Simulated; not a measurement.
# Cu_Mg in MgF₂: formation energy and charge states

Cu on a Mg site (Cu_Mg) in MgF₂ (P4₂/mnm), in a supercell of 72 atoms. The total energies were computed with PBEsol. Formation energies are given with chemical potentials of the pure elements. For Mg that is the Mg-rich limit. Other conditions shift all charge states alike, by an amount that depends on the compounds of Cu too. Each straight piece belongs to one charge state, whose charge is the slope; dots mark the transition levels.

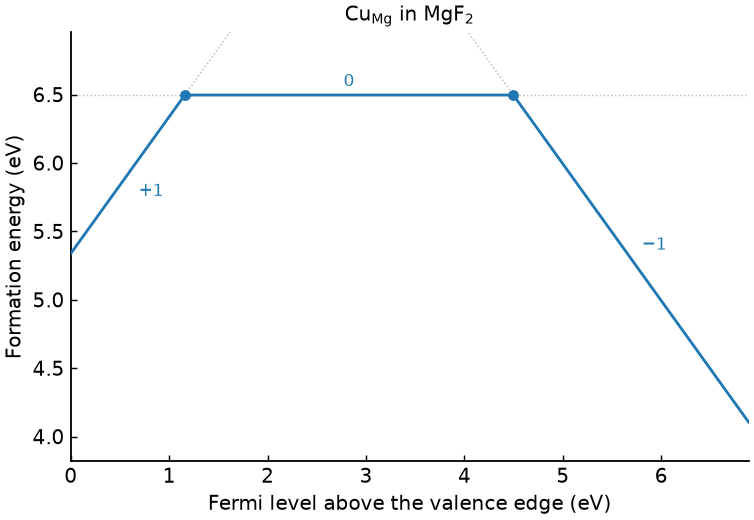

As the Fermi level rises through the gap, the lowest state goes +1 → 0 → −1. The transition levels are ε(+1/0) = 1.16 eV and ε(0/−1) = 4.50 eV, counted from the valence edge.

```
charge state  formation energy at the valence edge (eV)  at the conduction edge (eV)
          +1                                       5.34                        12.23
           0                                       6.50                         6.50
          −1                                      10.99                         4.11
```

Charge states from +1 to −1 were run. The corrections for finite cell size reach 0.45 eV. PBEsol gives a gap of 6.89 eV, probably less than the measured one, and it can misplace deep levels by an eV or more. The chemical potential of Cu is that of the pure element; where a compound with the host's elements holds it more firmly, the true limit is lower, which raises all these energies alike and leaves the levels alone.

Wall times in the study that this comes from, which may hold more runs than are used here, all on 4 threads of Arm Neoverse V1, shared host:

| run | level | formula | atoms | charge | k-mesh | cutoff | runs | wall time |
| --- | --- | --- | --- | --- | --- | --- | --- | --- |
| relaxation of atoms | PBEsol | Mg23CuF48 | 72 | -1 | 1×1×1 | 420 eV | 1 | 84 s |
| relaxation of atoms | PBEsol, spin-polarised | Mg23CuF48 | 72 | 0 | 1×1×1 | 420 eV | 1 | 3.3 min |
| relaxation of atoms | PBEsol | Mg23CuF48 | 72 | +1 | 1×1×1 | 420 eV | 1 | 2.3 min |
| relaxation of atoms | PBEsol, spin-polarised | Mg23CuF48 | 72 | +1 | 1×1×1 | 420 eV | 1 | 2.8 min |
| relaxation of atoms | PBEsol | MgF2 | 18 | 0 | 2×2×1 | 420 eV | 1 | 2 s |
| SCF and bands | PBEsol | MgF2 | 6 | 0 | 6×6×9 | 420 eV | 2 | 3 to 3.3 s each |
| SCF, from a saved state | PBEsol | Mg23CuF48 | 72 | -1 | 2×2×2 | 420 eV | 1 | 93 s |
| SCF, from a saved state | PBEsol, spin-polarised | Mg23CuF48 | 72 | 0 | 2×2×2 | 420 eV | 3 | 4.6 to 5.3 min each |
| SCF and fields at the nuclei, from a saved state | PBEsol, spin-polarised | Mg23CuF48 | 72 | 0 | 2×2×2 | 420 eV | 1 | 3.1 min |
| SCF, from a saved state | PBEsol | Mg23CuF48 | 72 | +1 | 2×2×2 | 420 eV | 1 | 5.9 min |
| SCF and fields at the nuclei, from a saved state | PBEsol, spin-polarised | Mg23CuF48 | 72 | +1 | 2×2×2 | 420 eV | 1 | 3.4 min |
| SCF | PBEsol | MgF2 | 18 | 0 | 4×4×2 | 420 eV | 1 | 1.7 s |
| place-levels (post-processing) | PBEsol | Mg23CuF48 | 72 | 0 | – | – | 1 | 0.55 s |

Each time is that of one step. Some steps read the files of earlier runs, which need not all be listed here.
